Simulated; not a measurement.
## Dielectric function and optical constants of Bi2Te2Pb2S3 (Saddlebackite 9 layer)

Aim: the dielectric function of Bi2Te2Pb2S3 (Saddlebackite 9 layer), and the optical constants that follow from it. The cell comes from an older database entry, whose edges can differ from later determinations, mostly by under a per cent.

Method: DFT, PBE, plane-wave PAW, default files, scalar-relativistic, independent-particle optical response without local fields.

## 1. The structure

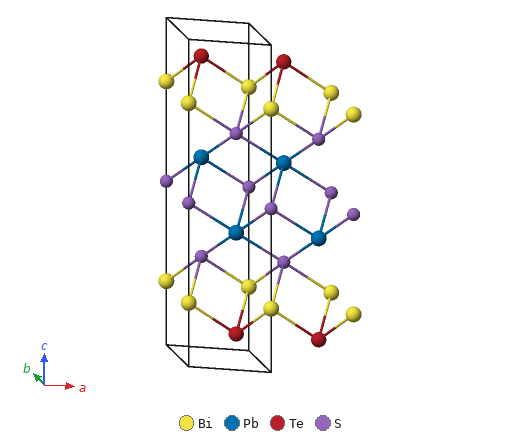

Start, viewed slightly off an axis; bismuth yellow, lead blue, tellurium red, sulfur purple. 2×1×1 cells are drawn. Some periodic images of atoms are drawn too.

## 2. Ground state and bands

First the ground state: is it a metal or has it a gap?

This step: DFT, PBE, plane-wave PAW, default files, scalar-relativistic, ground state.

input.yaml reads:

```yaml
crystal:
  lattice:
    - [4.25788, 0.0, 0.0]
    - [-2.12894, 3.6874322463, 0.0]
    - [0.0, 0.0, 16.9431]
  atoms:
    - { symbol: Bi, position: [0.0, 0.0, 0.80523] }
    - { symbol: Bi, position: [0.0, 0.0, 0.19477] }
    - { symbol: Pb, position: [0.6666666667, 0.3333333333, 0.39877] }
    - { symbol: Pb, position: [0.3333333333, 0.6666666667, 0.60123] }
    - { symbol: Te, position: [0.6666666667, 0.3333333333, 0.0894] }
    - { symbol: Te, position: [0.3333333333, 0.6666666667, 0.9106] }
    - { symbol: S, position: [0.0, 0.0, 0.5] }
    - { symbol: S, position: [0.6666666667, 0.3333333333, 0.70183] }
    - { symbol: S, position: [0.3333333333, 0.6666666667, 0.29817] }
kpoints:
  mp_grid: { grid: [6, 6, 2] }
  band_path:
    path:
      - [[0.0, 0.0, 0.0], [0.5, 0.0, 0.0], [0.33333333, 0.33333333, 0.0], [0.0, 0.0, 0.0], [0.0, 0.0, 0.5], [0.5, 0.0, 0.5], [0.33333333, 0.33333333, 0.5], [0.0, 0.0, 0.5]]
      - [[0.5, 0.0, 0.5], [0.5, 0.0, 0.0]]
      - [[0.33333333, 0.33333333, 0.0], [0.33333333, 0.33333333, 0.5]]
    npoints: 7
scf:
  occupations: { method: fermi_dirac, width: 0.05 }
  n_extra_bands: 13
hamiltonian:
  xc: pbe
  pseudopotentials: { kind: paw }
output:
  forces: true
  stress: true
  populations: true
  write_bands: true
```

On the command line:

```bash
dft run input.yaml --threads 4 --pin off --max-ram 8192MiB --backend cpu --events-out ev --progress --plain --runs-dir out
```

Numbers of over 12 decimals in the logs are rounded to 6 here.

What it wrote:

```text
scf.n_extra_bands = 13 over 54 filled bands (N_el = 108.0): the run solves 67 bands
Engine: dft, x86_64-unknown-linux-gnu
Pseudopotentials: kind: paw
Pseudopotential: Bi, paw, valence charge 15, recommended cutoff 420 eV (normal), Bi.paw
Pseudopotential: Pb, paw, valence charge 14, recommended cutoff 420 eV (normal), Pb.paw
Pseudopotential: Te, paw, valence charge 16, recommended cutoff 420 eV (normal), Te.paw
Pseudopotential: S, paw, valence charge 6, recommended cutoff 420 eV (normal), S.paw
Functional definition: PBE
  parameter kappa = 0.804
  parameter beta = 0.066725
  exchange = pbe_x(kappa = kappa, mu = beta*pi^2/3)
  correlation = pbe_c(beta = beta)
Crystal: 9 atoms, lattice volume = 266.018 Å³
Basis set: ecut = 420 eV, 5175 PW (Γ), exchange–correlation on 60×60×240 points (8 copies of the dense FFT grid, shifted against one another)
Bands: 67, of which v1, the nominal top of the filled ones, is band 54 counted from 1 (53 counted from 0)
Symmetry: 12 space group operations
Space group: P-3m1 (ITA 164), of the structure as read, at distance tolerance 6.4e-5 Å
k-points: 14 of 72
Non-local potential: Bi, projectors of the file, l = 0: 2, l = 1: 2, l = 2: 2, l = 3: 2
Non-local potential: Pb, projectors of the file, l = 0: 2, l = 1: 2, l = 2: 2, l = 3: 2
Non-local potential: Te, projectors of the file, l = 0: 2, l = 1: 2, l = 2: 2, l = 3: 2
Non-local potential: S, projectors of the file, l = 0: 2, l = 1: 2, l = 2: 2
PAW form: soft (Blöchl's): semilocal exchange-correlation on the pseudo side does not see the compensation charge
PAW one-centre angular grid: Bi, 590 points (default); XC on 64 Gauss nodes
PAW one-centre angular grid: Pb, 590 points (default); XC on 64 Gauss nodes
PAW one-centre angular grid: Te, 590 points (default); XC on 64 Gauss nodes
PAW one-centre angular grid: S, 110 points (default); XC on 64 Gauss nodes
Initial density: superposition of atomic densities (neutral atoms: chi_scale 0, normalization atom), corrected by the library's trained network
Initial wavefunctions: pseudopotential atomic-orbital guess
Functional: x = pbe(κ = 0.804, μ = 0.219515), c = pbe(β = 0.066725)
SCF iter   1: F=—  HF=-65275.659478 eV  |F-HF|=—  |Δ(HF+E_count)|=         —  Δρ=1.06e-3  dr2=6.25e-3  ethr=1.77e-3  ⟨swp⟩=7.2  Hψ=4044  notcnv=0  defer=7
preconditioner: auto → Resta (q_TF=auto, 2.348 Å⁻¹)  ε∞=3.5  [insulator: Δε(μ)=0.380 eV  Ē_g=11.917 eV  σ=0.050 eV  W_gap=0.96  n_scr=66 (ndim 8)  ℏωp=18.8 eV  f_vac=0.010  D(μ)=0.02/eV (n_scr^D=0)  ε∞_Penn≈3.5]
SCF iter   2: F=—  HF=-65275.655952 eV  |F-HF|=—  |Δ(HF+E_count)|=   3.53e-3  Δρ=5.96e-4  dr2=1.21e-3  ethr=5.78e-6  ⟨swp⟩=2.4  Hψ=1868  notcnv=0  defer=23
SCF iter   3: F=—  HF=-65275.656194 eV  |F-HF|=—  |Δ(HF+E_count)|=   2.42e-4  Δρ=2.64e-4  dr2=3.07e-4  ethr=1.12e-6  ⟨swp⟩=2.0  Hψ=1074  notcnv=0  defer=23
SCF iter   4: F=—  HF=-65275.656303 eV  |F-HF|=—  |Δ(HF+E_count)|=   1.09e-4  Δρ=7.29e-5  dr2=1.71e-5  ethr=2.84e-7  ⟨swp⟩=2.0  Hψ=1166  notcnv=0  defer=23
SCF iter   5: F=—  HF=-65275.656045 eV  |F-HF|=—  |Δ(HF+E_count)|=   2.58e-4  Δρ=2.54e-5  dr2=3.51e-6  ethr=1.58e-8  ⟨swp⟩=2.5  Hψ=1474  notcnv=0  defer=23
SCF iter   6: F=—  HF=-65275.656047 eV  |F-HF|=—  |Δ(HF+E_count)|=   1.52e-6  Δρ=5.45e-6  dr2=1.51e-7  ethr=3.25e-9  ⟨swp⟩=2.1  Hψ=1142  notcnv=0  defer=23
SCF iter   7: F=-65275.656047 eV  HF=-65275.656047 eV  |F-HF|=7.93e-10  |Δ(HF+E_count)|=   1.58e-7  Δρ=1.56e-6  dr2=1.21e-8  ethr=9.26e-11  ⟨swp⟩=11.3  Hψ=4905  notcnv=0
SCF 1 converged in 7 iterations: F = -65275.656047 eV  dr2 = 1.21e-8
  greatest PAW one-centre occupation: 0.998 electrons in one spin orbital (limit 2), on the Te atom at site 5 (counted from 0), in its partial waves of l = 2
NSCF: frozen V_eff on 66 k-points
SCF converged after 7 iterations
Free energy (F): -65275.656047 eV
Harris-Foulkes:  -65275.656047 eV  (|F-HF|=7.93e-10)
Internal energy: -65275.655751 eV  (E = F + TS)
E sigma→0 (E₀):  -65275.655899 eV
Entropy (-TS):   -0.000296 eV (-0.033 meV/atom)
Fermi energy:    8.498936 eV
--- Per-component energies (eV) ---
  E_band       = -886.514470
  E_kinetic    = 1854.576710
  E_local      = -8708.237673  (includes V_loc(G=0)·N_el)
  E_nonlocal   = 1288.235739
  E_hartree    = 3855.367577
  E_xc         = -1285.500919
  E_vxc        = -1024.899069  (∫ρ·V_xc dr)
  E_paw        = -53256.925463  (= ΣΔE_a)
  E_vpaw       = -2006.922927  (= ΣTr[D̂ρ^β])
  E_aug_tail   = -0.001145  (compensation charges beyond the density's cutoff)
  E_ewald      = -9023.170577
  E_smearing   = -0.000296  (= −TS)
  E_closure    = -0.000000  (closes the sum)
  Σ components = -65275.656047   (vs F -65275.656047, Δ=0.00e0)
--- Forces (eV/Å), atoms counted from 1 ---
  atom   1  Bi     0.00000000    -0.00000000    -0.03344179
  atom   2  Bi     0.00000000     0.00000000     0.03344179
  atom   3  Pb     0.00000000    -0.00000000    -0.02457038
  atom   4  Pb     0.00000000     0.00000000     0.02457038
  atom   5  Te    -0.00000000     0.00000000    -0.03997582
  atom   6  Te     0.00000000    -0.00000000     0.03997582
  atom   7  S      0.00000000     0.00000000     0.00000000
  atom   8  S     -0.00000000    -0.00000000    -0.04557667
  atom   9  S     -0.00000000     0.00000000     0.04557667
  max |Σ_I F_I| component: 6.94e-18 eV/Å
--- Stress (GPa, compression-positive) ---
        0.944819       0.000000       0.000000
       -0.000000       0.944819       0.000000
        0.000000       0.000000       1.057975
  P = ⅓ Tr σ = 0.9825 GPa (9.825 kbar)
--- Band table (eV; the first three rows and the last of 14) ---
  k-point 0: bands = [... 50 lower, 7.4514, 7.4899, 7.4899, 8.3083, 8.6890, 9.5976, 9.7852, 9.7852, ... 9 higher]
  k-point 1: bands = [... 50 lower, 7.4780, 7.4780, 7.7268, 7.9899, 9.0667, 9.3258, 9.9195, 9.9195, ... 9 higher]
  k-point 2: bands = [... 50 lower, 7.3180, 7.3687, 7.4100, 7.9639, 9.4459, 9.8328, 10.1976, 10.4181, ... 9 higher]
  k-point 13: bands = [... 50 lower, 7.0392, 7.0458, 7.1604, 7.1604, 10.2755, 10.2755, 10.6729, 10.9986, ... 9 higher]
--- Löwdin populations: 9 sites ---
  site symbol       q [e]
     0     Bi     14.4763
     1     Bi     14.4763
     2     Pb     13.4797
     3     Pb     13.4797
     4     Te     16.1351
     5     Te     16.1351
     6      S      6.4749
     7      S      6.5206
     8      S      6.5206
  spilling = 0.002794 (of n_electrons = 108.000000)
```

The job ended after 6.6 s (4 threads of AMD EPYC 9R14 (Zen 4), shared host; peak memory 1.2 GiB).

This step gave:

* free energy: -65275.6560 eV
* Fermi energy: 8.499 eV
* gap by band count: 0.3807 eV
* electrons: 108
* symmetry operations: 12
* pressure: 0.9825 GPa
* volume: 266.0 Å³
* gap on the path: 0.3807 eV
* least direct gap on the path: 0.3807 eV

There is a gap, 0.38 eV on the path, so no carriers' term is needed. The cell is left with a pressure of 1.0 GPa and forces up to 0.05 eV/Å, as it stands unrelaxed at this level.

Electronic bands along the path, in eV, zero at the Fermi level; v1 is the highest filled band, c1 the lowest empty one:

```csv
point,v4,v3,v2,v1,c1,c2,c3,c4
Γ,-1.05,-1.01,-1.01,-0.19,0.19,1.10,1.29,1.29
M,-1.69,-1.63,-1.35,-0.81,0.94,1.49,1.67,2.08
K,-1.98,-1.00,-0.99,-0.99,1.49,1.49,1.83,3.05
Γ,-1.05,-1.01,-1.01,-0.19,0.19,1.10,1.29,1.29
A,-1.02,-1.02,-0.77,-0.51,0.57,0.83,1.42,1.42
L,-1.87,-1.67,-1.42,-0.66,0.66,1.72,1.82,2.12
H,-1.46,-1.45,-1.34,-1.34,1.78,1.78,2.17,2.50
A,-1.02,-1.02,-0.77,-0.51,0.57,0.83,1.42,1.42
jump to L,-1.87,-1.67,-1.42,-0.66,0.66,1.72,1.82,2.12
M,-1.69,-1.63,-1.35,-0.81,0.94,1.49,1.67,2.08
jump to K,-1.98,-1.00,-0.99,-0.99,1.49,1.49,1.83,3.05
H,-1.46,-1.45,-1.34,-1.34,1.78,1.78,2.17,2.50
```

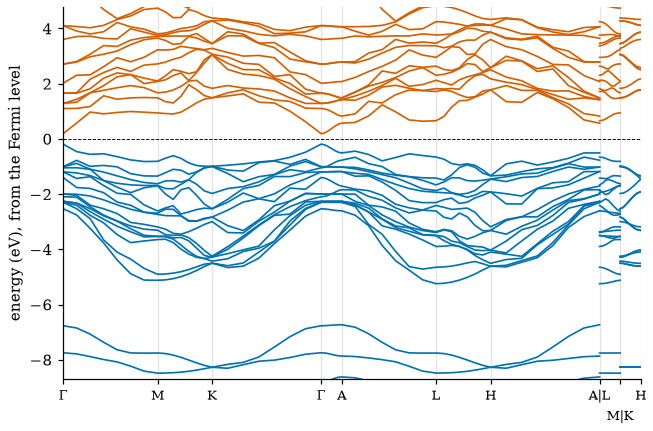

Electronic bands along the path; lines of filled and empty bands in two colours.

## 3. Spectrum

The spectrum is a sum over vertical transitions between filled and empty bands at the fixed density, so many empty bands are needed.

This step: DFT, PBE, plane-wave PAW, default files, scalar-relativistic, independent-particle optical response without local fields.

input.yaml, the sections that differ from step 2:

```yaml
kpoints:
  mp_grid: { grid: [6, 6, 2] }
scf:
  occupations: { method: fixed }
output:
  optics:
    e_range: [0, 12]
    de: 0.05
    sigma: 0.15
    nscf_kmesh: { grid: [9, 9, 2] }
    bands: { spectra_wanted_up_to: 12 }
# crystal, hamiltonian: as in step 2
```

What it wrote:

```text
[...]
Crystal: 9 atoms, lattice volume = 266.018 Å³
Basis set: ecut = 420 eV, 5175 PW (Γ)
Bands: 65, of which v1, the nominal top of the filled ones, is band 54 counted from 1 (53 counted from 0)
Symmetry: 12 space group operations
[...]
k-points: 14 of 72
[...]
SCF iter   1: F=—  HF=-65275.659673 eV  |F-HF|=—  |Δ(HF+E_count)|=         —  Δρ=1.07e-3  dr2=6.12e-3  ethr=1.77e-3  ⟨swp⟩=5.1  Hψ=3115  notcnv=0  defer=117
[...]
SCF iter  12: F=-65275.656056 eV  HF=-65275.656056 eV  |F-HF|=1.46e-11  |Δ(HF+E_count)|=  1.46e-11  Δρ=1.91e-8  dr2=3.02e-12  ethr=1.00e-12  ⟨swp⟩=11.4  Hψ=3732  notcnv=0
SCF 1 converged in 12 iterations: F = -65275.656056 eV  dr2 = 3.02e-12
[...]
NSCF: frozen V_eff on 24 k-points
[...]
output.optics: what the bands over the 127 summed would add to eps1, eps2 and the energy-loss function is held between a lower and an upper bound (7 Lanczos steps). eps1, eps2 and their loss function (loss_summed_bands) are given on every row as the summed bands alone make them. Along an axis, on a row where the two bounds hold the loss function to about 1 % of the greater of itself and 0.5 % of |1/eps|, its cell (loss_completed) is given, with the completed eps1 and eps2 that it is formed of (a cell that is left empty reads nan in the table and null in the record). The two bounds hold it so along every axis on all 241 rows up to 12.000 eV. [rest of the remark cut]
SCF converged after 12 iterations
Free energy (F): -65275.656056 eV
[...]
Internal energy: -65275.656056 eV  (E = F + TS)
E sigma→0 (E₀):  -65275.656056 eV
Fermi energy:    8.308421 eV
[...]
--- Band table (eV; the first three rows and the last of 14) ---
  k-point 0: bands = [... 50 lower, 7.4515, 7.4900, 7.4900, 8.3084, 8.6890, 9.5977, 9.7853, 9.7853, ... 7 higher]
  k-point 1: bands = [... 50 lower, 7.4781, 7.4781, 7.7268, 7.9900, 9.0667, 9.3259, 9.9196, 9.9196, ... 7 higher]
  k-point 2: bands = [... 50 lower, 7.3181, 7.3688, 7.4101, 7.9640, 9.4460, 9.8328, 10.1977, 10.4181, ... 7 higher]
  k-point 13: bands = [... 50 lower, 7.0392, 7.0458, 7.1604, 7.1604, 10.2756, 10.2756, 10.6729, 10.9986, ... 7 higher]
```

It took 2.9 min on 4 threads; peak memory 2.7 GiB.

Numbers from this step:

| Item | Value |
| --- | --- |
| electronic dielectric constant ε∞, mean over x, y and z (by symmetry where fewer were run) | 20.44 |
| absorption onset, first axis (α over 10⁴ cm⁻¹, or the direct gap if that lies higher) | 0.9093 eV |
| main peak of Im epsilon, first axis | 2.370 eV |
| photocurrent from vertical transitions in a film 500 nm thick on a perfect mirror (two passes), AM1.5G, no front reflection, all carriers collected | 54.03 mA/cm² |
| least direct gap on the mesh | 0.3806 eV |
| bands summed | 127 |
| spectra valid up to | 19.05 eV |
| program's estimate of the k-sum error in Im epsilon | 0.12 % |
| electrons in the f-sum | 63.55 |

The Im ε has structure finer than the step of the table below, so its rows give means over 1 eV, whole bins alone (the curve runs from 0 to 12 eV). Peaks (eV: height): E ∥ x or y 2.4: 46.8; E ∥ z 2.6: 50.0.

Table of Im ε by photon energy; means over each step:

```csv
photon energy (eV),E ∥ x or y,E ∥ z
1,2.46,2.88
2,30.0,18.5
3,26.6,33.7
4,9.12,9.73
5,3.69,3.48
6,2.42,2.47
7,3.62,3.45
8,3.81,4.19
9,2.44,2.63
10,1.78,1.89
11,1.54,1.49
```

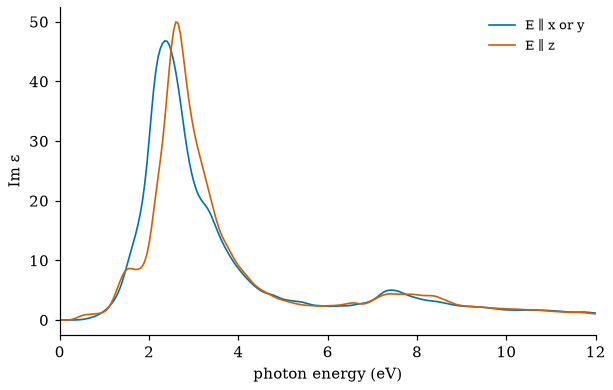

Im ε, plotted against photon energy.

The Re ε by photon energy:

```csv
photon energy (eV),E ∥ x or y,E ∥ z
0.0,20.9,19.5
0.5,22.1,20.5
1.0,26.1,23.2
1.5,33.4,25.4
2.0,38.2,33.3
2.5,2.89,25.5
3.0,-10.4,-9.58
3.5,-10.7,-12.9
4.0,-9.06,-9.93
4.5,-6.35,-7.00
5.0,-4.20,-4.53
5.5,-2.80,-2.59
6.0,-1.37,-1.12
6.5,-0.171,-0.207
7.0,0.902,0.771
7.5,-0.641,-0.189
8.0,-1.59,-0.967
8.5,-1.60,-1.88
9.0,-1.40,-1.72
9.5,-1.26,-1.36
10.0,-1.04,-1.12
10.5,-0.789,-1.02
11.0,-0.837,-1.000
11.5,-0.735,-0.838
12.0,-0.743,-0.778
```

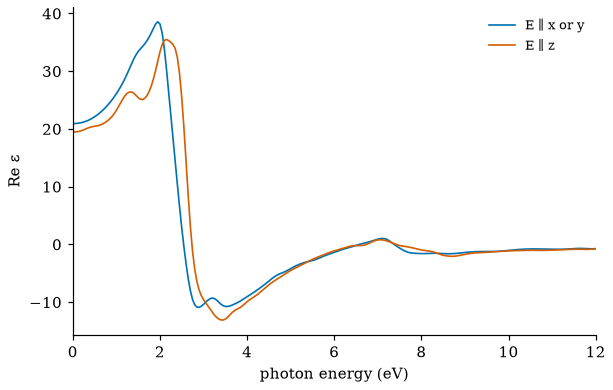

Re ε against photon energy.

[end of part 1 of 2]

[Logs are printed without paths, hosts, clocks, repeated set-up lines and the standing remarks that a program may print on its own settings, such as how far it seeks lower states.]

[Hosts, paths, dates, database ids (printed as entryN), source tags and the programs' standing remarks are cut or masked in the printed files.]
